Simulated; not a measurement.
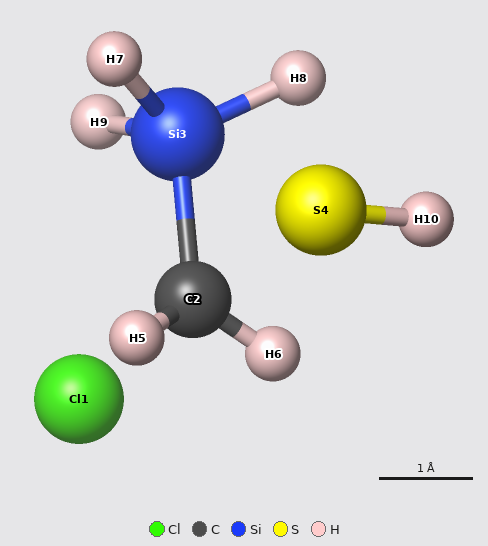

Fig. 1: The structure (ball-and-stick view, seen at a tilt; atoms are numbered from 1 in the order of the input).

# CH₆ClSSi (charge −1): single-point calculation

The run: single-point calculation of CH₆ClSSi, charge −1. Method and program: RKS PBE0-D4/def2-TZVPPD.

The geometry is a transition state. The reaction was set up to form C2–S4 and to break Cl1–C2 (atoms counted from 1 in the order of the input); sticks are drawn by distance alone. The geometry comes from this level: PBE0-D4/def2-TZVPD.

### The input
```yaml
crystal:
  periodic: [false, false, false]
  atoms:
    - {symbol: Cl, position_ang: [-1.134108, -1.804881, -1.849984]}
    - {symbol: C, position_ang: [-0.786120, -0.340272, -0.166815]}
    - {symbol: Si, position_ang: [0.941831, 0.267317, -0.492026]}
    - {symbol: S, position_ang: [-0.627040, 1.217639, 1.744440]}
    - {symbol: H, position_ang: [-1.644114, 0.235180, -0.471881]}
    - {symbol: H, position_ang: [-0.989703, -1.110602, 0.557533]}
    - {symbol: H, position_ang: [0.981374, 1.725618, -0.787524]}
    - {symbol: H, position_ang: [1.887712, -0.080866, 0.604405]}
    - {symbol: H, position_ang: [1.518376, -0.386985, -1.712714]}
    - {symbol: H, position_ang: [-0.148207, 0.277751, 2.574566]}
basis:
  gaussian: {orbitals: "def2-TZVPPD.json"}
total_charge: -1
hamiltonian: {xc: pbe0, dispersion: d4}
output: {orbitals: {seedname: orbitals}}
```

Hardware: 8 threads of Arm Neoverse V2, 23 GiB of memory available, shared host.

Command:
```bash
dft run in.yaml --threads 8 --pin off --events-out ev --progress --plain --max-ram 19148MiB
```

### What the program printed
```
Functional definition: PBE0
  name "PBE0"
  cite "Adamo & Barone, J. Chem. Phys. 110, 6158 (1999) doi:10.1063/1.478522"
  cite "Perdew, Burke & Ernzerhof, Phys. Rev. Lett. 77, 3865 (1996) doi:10.1103/PhysRevLett.77.3865"
  parent pbe
  parameter a = 0.25
  parameter kappa = 0.804
  parameter beta = 0.06672455060314922
  exchange = (1 - a)*pbe_x(kappa = kappa, mu = beta*pi^2/3) + a*exact_x
  correlation = pbe_c(beta = beta)
1540 factors; their error is unknown
mean field evaluation 1: about -32359.1776 eV, gradient 2.2e1 eV
mean field evaluation 2: about -32358.9976 eV, gradient 2.3e1 eV
mean field evaluation 4: about -32360.3057 eV, gradient 1.2e0 eV
mean field evaluation 8: about -32360.3092 eV, gradient 3.7e-2 eV
mean field evaluation 16: about -32360.3792 eV, gradient 6.4e-5 eV
mean field -32360.37923993 eV, -1189.2220024145 hartree, gradient 6.4e-5 eV, S^2 0.000000; 0 other end points of the search recorded, 0 dependent functions left out
reference -32360.37929285 eV, -1189.2220043595 hartree; 30, 30 occupied and 259, 259 virtual orbitals, 1540 factors
Total energy: -32360.61750358 eV, -1189.2307584421 hartree
```

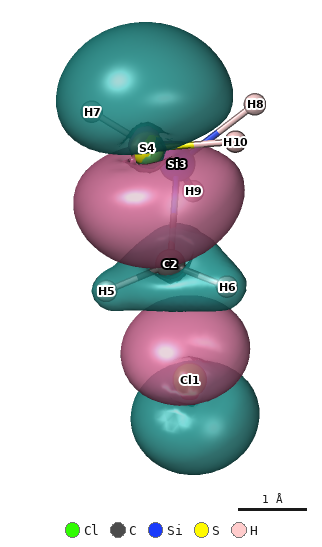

Fig. 2: The HOMO at ±0.1 Å⁻³ᐟ² (teal and pink are the two phases), seen at an oblique angle. Its energy is −2.18 eV.

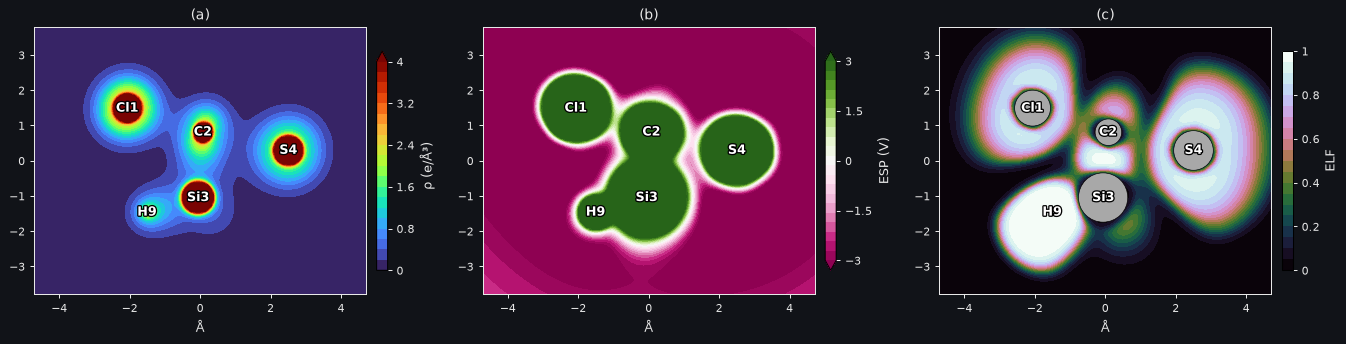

Fig. 3: (a) total electron density; (b) molecular electrostatic potential; (c) electron localisation function on the plane of atoms C2, Si3 and H9. Grey discs, where drawn, cover atomic cores. Atoms in the plane: Cl, C, Si, S and H. C2···Cl1 (2.26 Å): ρ is about 0.5 e/Å³ halfway, with its minimum of 0.44 e/Å³ about 1.0 Å from C; the ELF peaks at about 0.80 between the atoms. Si–H (1.50 Å): ρ is about 0.79 e/Å³ halfway; the ELF climbs to about 1 towards the hydrogen, as it does in any bond to H.

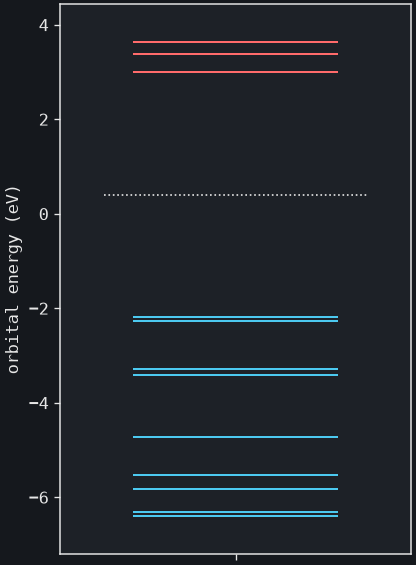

Fig. 4: Orbital energies near the frontier; the dotted line parts filled from empty levels, and levels within 0.02 eV of each other stand side by side. Highest filled −2.18 eV, lowest empty 2.99 eV, 5.17 eV apart.

### Summary

| quantity | value |
| --- | --- |
| outcome | converged |
| total energy | −32360.6175 eV |
| mean-field energy | −32360.3793 eV |
| dispersion energy | −0.2382 eV |
| SCF solution under orbital rotations | stable |
| HOMO | −2.18 eV |
| LUMO | 2.99 eV |
| wall time | 2.7 s (CPU time 18 s) |
| peak memory | 0.9 GiB |
